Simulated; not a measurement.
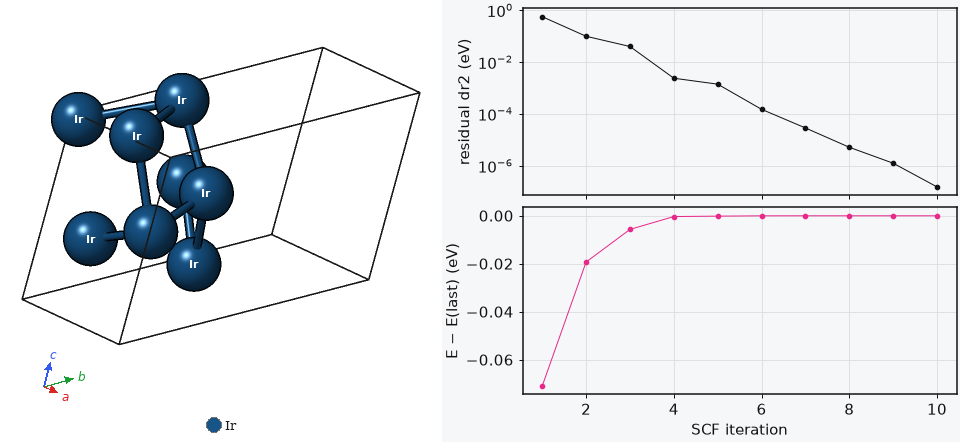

Beside the plot: the structure.

The plot shows the SCF iterations of a calculation: density residual dr2, Harris–Foulkes energy less its last value. The starting density is a sum of atomic densities corrected by a trained network.

Program: an electronic-structure code.

```
crystal:
  lattice:
    - [-4.0167048876, 4.208624609, 0.0204515721]
    - [-4.0150982919, 0.0220581678, 3.9504045692]
    - [-0.2177688134, 4.0113073678, 3.7546939236]
  atoms:
    - { symbol: Ir, position: [0.0423420641, 0.0111480674, -0.0317785637] }
    - { symbol: Ir, position: [0.537767451, 0.0473197594, -0.0112165927] }
    - { symbol: Ir, position: [0.0982161553, 0.4086661197, -0.0539335694] }
    - { symbol: Ir, position: [-0.1751029289, 0.0859817167, 0.5304653891] }
    - { symbol: Ir, position: [0.4099620403, 0.5060089992, 0.1113187406] }
    - { symbol: Ir, position: [0.5611796658, -0.0410935043, 0.473710757] }
    - { symbol: Ir, position: [0.0674488165, 0.5283173341, 0.4615387595] }
    - { symbol: Ir, position: [0.4581867359, 0.4536515078, 0.5198950796] }
basis:
  ecutwfc: 420
kpoints:
  mp_grid: { grid: [12, 12, 12] }
hamiltonian:
  xc: pbe
scf:
  occupations: { method: gaussian, width: 0.15 }
output:
  forces: true
  stress: true
  eigenvalues: true
```

Launched with:
```bash
dft run input.yaml --threads 2 --pin off --max-ram 5120MiB --backend cpu --events-out ev --progress --plain --runs-dir out
```

Was self-consistency reached?

Answer. It was still iterating, at step 10, when the time limit ended it. The residual is still falling at the last step (down to 1.5 × 10⁻⁷).

What is the residual at the start and at the end?

Answer. It starts near 0.5 and ends near 10⁻⁷ eV.

Time and hardware: the PBE single point behind this (8 atoms in its input) was stopped at its time limit after 4.3 min of wall time on 2 threads of virtual AMD Turin (Zen 5), with a peak memory of 4.9 GiB. The host was shared, and the program was a development build.
